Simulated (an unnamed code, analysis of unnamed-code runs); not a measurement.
# Charge state −1 of V_N-Be_Ga in GaN (F-43m), part 2 of 2

One charge state (−1) of a complex in GaN (F-43m), run in a cell of 54 host atoms with 1 site emptied and 1 Be put on a site of the host.

unnamed code; plane-wave PAW DFT, PBE; relaxation and single points of a defect supercell at fixed charge in a uniform background.

So far: The structure; Relaxation, PBE.

### 3. Single point

Level of this step: plane-wave PAW DFT, PBE; single point of a charged defect supercell on the structure relaxed with PBE; PAW set soft_1 (unnamed code).

The relaxed structure is kept and the sampling changed to a 2×2×2 shifted mesh. This run also reports how far each state near the gap is spread, and the spin density at the nuclei.

The sampling is now a 2×2×2 shifted mesh.

The input, qm1_M1.point/input.yaml:

```yaml
crystal:
  checkpoint: "../qm1_M1.relax_smeared.run"
  host: checkpoint
total_charge: -1
basis:
  ecutwfc: 420
  xc_grid: 2
hamiltonian:
  xc: pbe
  pseudopotentials: { kind: paw, paw: { folder: soft_1 } }
kpoints:
  mp_grid: { grid: [2, 2, 2], shift: [0.5, 0.5, 0.5] }
magnetization:
  spin_polarized: true
  initial_magnetization: 1
  spin_locking: { lock_magnetization: hard }
scf:
  occupations: { method: fermi_dirac, width: 0.01 }
  max_iter: 60
output:
  forces: true
  eigenvalues: true
  charged_corrections:
    epsilon: 6.0
    static_epsilon: 10.56
    defect_position: [0.375, 0.541667, 0.375]
  eigenstates: { localisation: true }
  populations: true
  efg: {}
  band_densities: [{ bands: [v1, v1] }, { bands: [c1, c1] }]
  write_density: true
  write_potential: true
  volumetric_format: npy
  elf: true
checkpoint:
  read: "../qm1_M1.relax_smeared.run"
  write: "../qm1_M1.point.run"
  compress: false
  write_wavefunctions: false
  write_every: 100000
```

On the command line:

```
dft run input.yaml --threads 4 --pin off --max-ram 11304MiB --backend cpu --events-out ev --progress --plain --runs-dir out
```

Numbers of over 12 decimals in the logs are rounded to 6 here.

The log of the run:

```text
[...]
Warning: the atoms were moved onto the symmetric positions of the space group found under crystal.symmetry.tolerance 1.0e-5 (fractional; [...]
Warning: at least one further symmetry operation maps every atom of the structure, as the run holds it, onto an atom to within 2.07e-5 (fractional), and is not used: no operation is sought that the atoms, as the run holds them, miss by more than 2.00e-5, [...]
Warning: crystal.symmetry: narrowed to the stabiliser of the k-point mesh — unitary ops 2 → 1; [...]
Warning: checkpoint.read: the run can stay near the saved state's solution: 22 site(s) moved relative to the saved geometry (max |Δs| = 2.572e-6 fractional); [...]
crystal.checkpoint: the structure is that of <dir>, a `relax` run, at its step 7: its result, under pbe at a charge of -1 e; 53 atoms read, 0 with a starting moment; crystal.structure_sha256 for this input is
[...]
Crystal: 53 atoms, lattice volume = 635.339 Å³
Basis set: ecut = 420 eV, 12387 PW (Γ), exchange–correlation on 144×144×144 points (8 copies of the dense FFT grid, shifted against one another)
Bands: 289, of which v1, the nominal top of the filled ones, is band 236 counted from 1 (235 counted from 0)
Symmetry: 1 space group operations
k-points: 4 of 8 (time reversal used)
[...]
Starting moments: Σ|m| = 1 μB on 53 of 53 sites; this step starts from the density that it was given
[...]
iter 1 solved again at ethr=2.30e-4 eV; its pass at ethr=3.10e-3 eV (dr2=1.08e0 eV) is discarded
[...]
SCF iter  10: F=-108446.355469 eV  HF=-108446.355469 eV  |F-HF|=3.62e-8  |Δ(HF+E_count)|=   2.66e-8  Δρ=1.20e-6 (↑1.18e-6 ↓1.20e-6)  dr2=3.54e-8  dr2_m=1.62e-10  M=1.000 μB ∫|m|=1.059 μB  ethr=2.09e-11  ⟨swp⟩=6.6  Hψ=11979  notcnv=0
SCF 1 converged in 10 iterations: F = -108446.355469 eV  dr2 = 3.54e-8
[...]
SCF converged after 10 iterations
Stability checked in part: among states of this total moment the steps that led to this state did not find it unstable. No probe was made; neither looks for a lower state of another moment (fixed_total_moment; see scf.lower_state_search)
Magnetization: 1.0000 μB (236.0000 up, 235.0000 down)
Absolute magnetization: 1.0176 μB (∫|ρ↑−ρ↓|, with the PAW one-centre terms)
[...]
Per-site moments (μB) at R_I (Å): [(0.0013484, 0.811070), (0.00998415, 0.808622), (0.00344912, 0.813380), [... 50 left out ...]
Free energy (F): -108446.355469 eV
[...]
Internal energy: -108446.355443 eV  (E = F + TS)
E sigma→0 (E₀):  -108446.355456 eV
Entropy (-TS):   -0.000025 eV (-0.000 meV/atom)
Fermi energy:    11.493875 (↑ 11.816355, ↓ 10.342479) eV
[...]
--- Forces (eV/Å), atoms counted from 1 ---
  atom   1  Ga     0.02236530     0.00500197     0.02239914
  atom   2  N     -0.02475752     0.08633488    -0.02476111
  [... 12 atoms left out ...]
  atom  15  Ga    -0.07339857     0.19541141    -0.06964679
  atom  16  N      0.04214703    -0.04028507     0.04244147
  [... 10 atoms left out ...]
  atom  27  Ga     0.47257894     0.56853945     0.47248106
  atom  28  Ga    -0.60034283    -0.49718022     0.37119075
  [... 1 atom left out ...]
  atom  30  Ga    -0.06965995     0.19538387    -0.07339568
  atom  31  N      0.04256423    -0.04026264     0.04207167
  atom  32  Be    -0.14953311     0.09475691    -0.14958522
  atom  33  N      0.07131242    -0.04928789     0.07125699
  [... 10 atoms left out ...]
  atom  44  Ga     0.37150077    -0.49739537    -0.60072630
  [... 3 atoms left out ...]
  atom  48  Ga    -0.11658291     0.08353032    -0.19224847
  [... 5 atoms left out ...]
  max |Σ_I F_I| component: 3.53e-5 eV/Å
--- PAW observables at the nuclei: V_zz in 10²¹ V/m², potentials from the cell's mean, atoms counted from 1 ---
  [... 28 lines on atoms farther from the defect left out ...]
  atom  15  Ga V_zz =    +1.742181   η = 0.4201   by run symmetry: allowed
            electrostatic potential = -4133.608777 V   contact ρ = 191515.398013 e/Å³   contact ρ_s (e/Å³): all electrons +0.398917, valence +0.396357
  atom  16  N  V_zz =    -1.645754   η = 0.5418   by run symmetry: allowed
[...]
atom  27  Ga V_zz =    +6.388713   η = 0.0200   by run symmetry: allowed
[...]
atom  28  Ga V_zz =    +5.904864   η = 0.0626   by run symmetry: allowed
[...]
atom  30  Ga V_zz =    +1.742403   η = 0.4200   by run symmetry: allowed
[...]
atom  31  N  V_zz =    -1.645893   η = 0.5416   by run symmetry: allowed
[...]
atom  32  Be V_zz =    +1.234615   η = 0.0056   by run symmetry: allowed
[...]
atom  33  N  V_zz =    -1.592081   η = 0.5767   by run symmetry: allowed
[...]
atom  44  Ga V_zz =    +5.910825   η = 0.0624   by run symmetry: allowed
[...]
atom  48  Ga V_zz =    +1.711992   η = 0.4674   by run symmetry: allowed
[...]
--- Charged-cell corrections in eV (Makov–Payne, q = -1.000 e, ε = 6.000 of the electrons, 10.560 with the ions) ---
[...]
E_corr1          = +0.403158  (monopole, q²α_M/2εL)
  F Makov-Payne    = n/a  (the rows are of the electrons' constant alone; dft place-levels tells what screens the charge)
[...]
--- Band table (eV; the first three rows and the last of 8) ---
[...]
[... further k-points left out ...]
--- Löwdin populations: 53 sites ---
  site symbol       q [e]    m [muB]
     0     Ga     12.2436     0.0071
     1      N      5.7618     0.0116
  [... 12 atoms left out ...]
    14     Ga     12.2539     0.0077
    15      N      5.9666     0.0133
  [... 10 atoms left out ...]
    26     Ga     12.4837     0.0850
    27     Ga     12.4965     0.1219
  [... 1 atom left out ...]
    29     Ga     12.2539     0.0077
    30      N      5.9666     0.0133
    31     Be      0.4539     0.0047
    32      N      5.9662     0.0099
  [... 10 atoms left out ...]
    43     Ga     12.4964     0.1219
  [... 3 atoms left out ...]
    47     Ga     12.2558     0.0096
  [... 5 atoms left out ...]
  spilling = 0.001913 (of n_electrons = 471.000000)
--- Band densities, each state counted as filled ---
  window                                       electrons  max residual (eV)  cut levels
  bands: [v1, v1]                    1.000000 + 1.000000             9.2e-5           0
  bands: [c1, c1]                    1.000000 + 1.000000             8.5e-5           0
```

The job ended after 2.8 min (4 threads of Arm Neoverse V1, shared host; peak memory 3.9 GiB).

The column dr2 measures how far the density is from self-consistency, as an energy; F and HF (Harris–Foulkes) agree once it is small.

Under PBE at a 2×2×2 shifted mesh the largest force component on this structure is 0.60 eV/Å, so it isn't at rest in these settings.

States next to the filling edge at the first k-point, on the run's own zero (eigenstates.tsv). The participation number counts the atoms that a state is spread over, of 53; bands count from 0.

```csv
spin,band,energy (eV),occupation,participation,largest share on,share
down,229,8.169,1.00,28.8,N16,0.08
down,230,8.308,1.00,31.5,N2,0.06
down,231,8.332,1.00,29.1,N53,0.06
down,232,8.681,1.00,31.9,N41,0.04
down,233,8.684,1.00,30.7,N33,0.05
down,234,9.014,1.00,13.2,Ga28,0.14
down,235,11.246,0.00,49.6,Ga27,0.04
down,236,12.071,0.00,16.4,Ga27,0.18
down,237,12.418,0.00,12.0,Ga28,0.17
down,238,12.897,0.00,49.3,Ga52,0.04
down,239,12.975,0.00,47.6,Be32,0.04
up,230,8.290,1.00,31.5,N2,0.06
up,231,8.311,1.00,29.2,N53,0.06
up,232,8.659,1.00,31.9,N41,0.04
up,233,8.666,1.00,30.5,N33,0.05
up,234,8.881,1.00,14.4,Ga28,0.13
up,235,11.196,1.00,48.7,Ga27,0.05
up,236,11.958,0.00,16.0,Ga27,0.19
up,237,12.237,0.00,11.0,Ga28,0.18
up,238,12.850,0.00,49.5,Ga52,0.03
up,239,12.922,0.00,48.0,Be32,0.04
up,240,12.977,0.00,48.3,Ga52,0.03
```

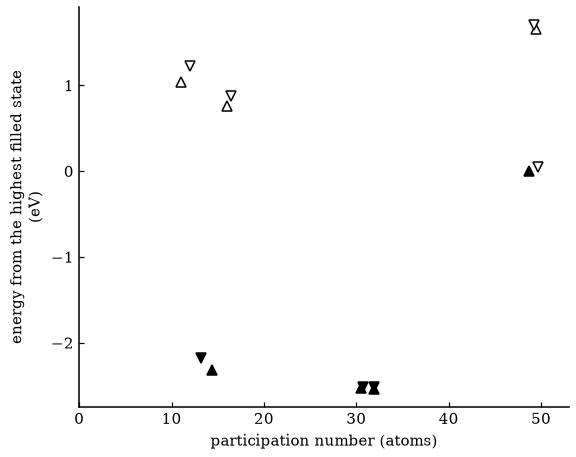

States next to the filling edge at the first k-point: energy against spread. Filled marks are occupied, open marks empty; triangles up and down are the spins.

Valence electrons by atom (Löwdin), nearest atoms first, with the excess over far atoms of the same element, which can also hold differences between inequivalent host sites (the log counts sites from 0):

```csv
atom,distance from the centre (Å),electrons,excess
Be32,1.40,0.454,-
N31,2.35,5.967,0.208
N16,2.36,5.967,0.208
N33,2.36,5.966,0.208
Ga27,2.47,12.484,0.235
Ga44,2.47,12.496,0.248
Ga28,2.48,12.496,0.248
Ga30,3.30,12.254,0.005
```

The atoms' spheres hold 0.44 of the 1 μB, none over 0.03 μB.

Contact couplings A = (2/3) μ0 ge μB gN μN ρs / (2S h), for each element's most abundant magnetic isotope:

```csv
atom,isotope,distance from the centre (Å),contact spin density (e/Å³),A (MHz)
Ga44,69Ga,2.47,5.23,833.4
Ga28,69Ga,2.48,5.23,833.3
Ga27,69Ga,2.47,2.61,416.6
Ga7,69Ga,5.17,1.73,276.3
Ga9,69Ga,5.18,1.04,166.2
Ga25,69Ga,5.17,1.04,166.2
Ga3,69Ga,4.04,0.905,144.3
Ga19,69Ga,4.03,0.905,144.3
Ga42,69Ga,4.06,0.455,72.5
Ga11,69Ga,4.07,0.455,72.5
```

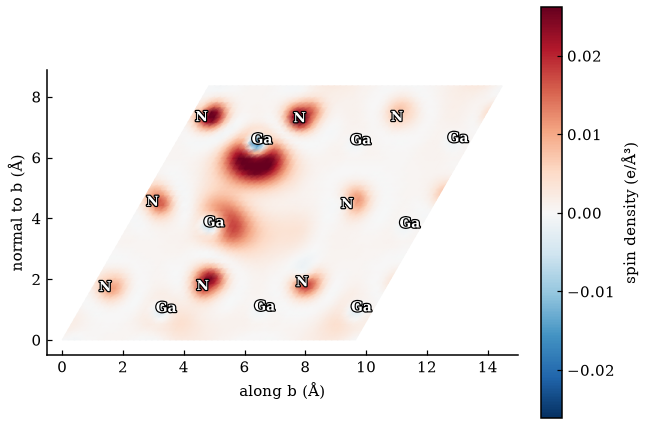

Spin density in the bc plane at fractional x = 0.375, through the centre, with atoms of Ga and N within 0.45 Å of it.

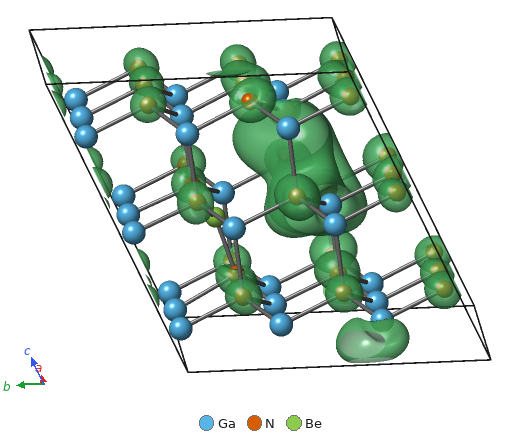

Surfaces of spin density = ±0.0053 e/Å³, which hold about 50 % of the integral of its size. The two colours are the two signs.

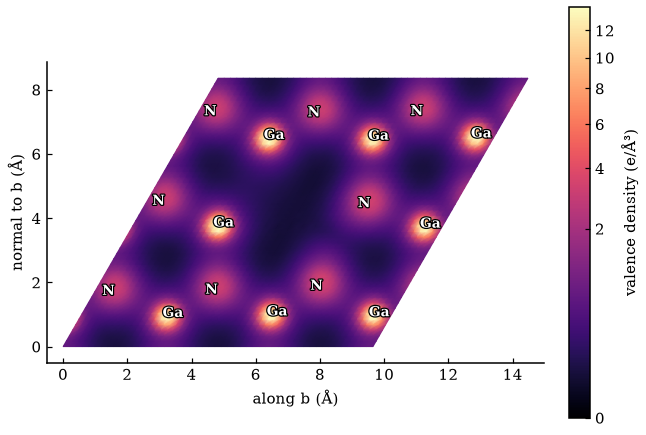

Valence density in the bc plane at fractional x = 0.375, through the centre, with atoms of Ga and N within 0.45 Å of it. It is the smooth field of the valence electrons, not physical close to the nuclei. The colour scale is stretched toward low values.

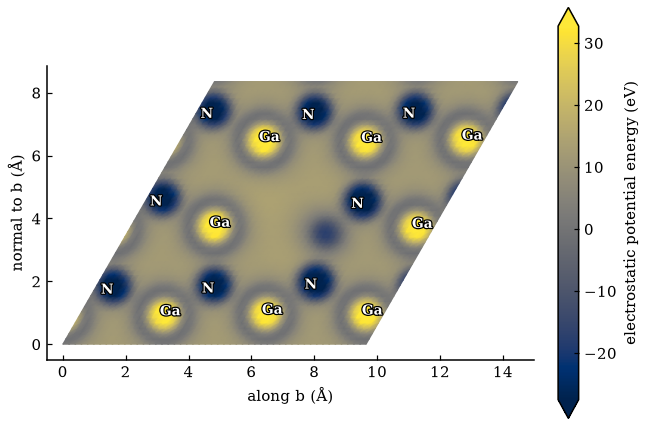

Electrostatic potential energy in the bc plane at fractional x = 0.375, through the centre, with atoms of Ga and N within 0.45 Å of it. With pseudopotentials it is smooth inside the atoms' cores, unlike the true potential.

From the caveats of place-levels on the PBE run of this state at a 2×2×2 shifted mesh, each cut to its opening words:

- charge −1 (1 μB): it parts from the run at its places by a charge that spreads by about 2.1 Å along one vector (1.4 Å or more is wide), by its potential at epsilon 6, taken for [...]
- charge −1 (1 μB): the host's ions (past the first shell or, of a walk that freed a part, those that it held) aren't shown at rest: they stand up to 0.060 Å off their sites, 1.65 [...]
- charge −1 (1 μB): its displacements don't fall off away from the defect: farther atoms stand 0.018 Å off the host's places
- charge −1 (1 μB): its moments are held at its close (magnetization.spin_locking), by a field of 0.248 eV a Bohr magneton, and its energy and levels are of the state that this [...]

### 4. Summary of results

```yaml
charge: −1
total_moment: 1.00 μB, locked in the input
energy_gained_in_the_first_finished_relaxation_of_this_state_as_set_up: 2.13 eV, from the randomly displaced start
largest_displacement_from_the_ideal_sites: 0.42 Å
atoms_nearest_to_the_centre: Be 1.40, N 2.35, N 2.36, N 2.36, Ga 2.47, Ga 2.47, Ga 2.48 Å
states_at_the_filling_edge: highest filled above lowest empty
```

What this shows: At charge −1 the cell relaxes by 2.13 eV from its start (a figure that depends in part on that start) in its first finished relaxation; after the last one (PBE) atoms stand up to 0.42 Å from the ideal sites. place-levels (PBE) holds charge −1 at 1 μB. The energy fell by 2.130 eV from the randomly displaced start; against the sites as typed, Be32 ends farthest off, by 0.42 Å, once the mean shift is taken out. Against a neutral run at the same places, place-levels reads the difference in charge as wide (2.08 Å where it is widest against the cell, wide from 1.36 Å); the carrier so read can be that of either run. Under PBE at a 2×2×2 shifted mesh, the highest filled level lies above the lowest empty one, over k-points or spin channels, under a smearing of 0.01 eV. Under PBE the spin or a carrier reads as spread out; as far as it is, those hyperfine couplings shrink as the cell grows and aren't those of a centre alone. Keep in mind: PBE makes the gap too small and tends to spread out bound carriers; force components of up to 0.60 eV/Å remain in a run at the final settings.

[Logs are printed without paths, hosts, clocks, repeated set-up lines and the standing remarks that a program may print on its own settings, such as how far it seeks lower states.]

[Hosts, paths, dates, database ids (printed as entryN), source tags and the programs' standing remarks are cut or masked in the printed files.]

[A defect's name tells the site on which it was built; relaxed atoms can leave that site.]

[For some hosts the program warned that the k-mesh of the response run may be too coarse for force constants and the static dielectric constant; such warnings are not shown here.]
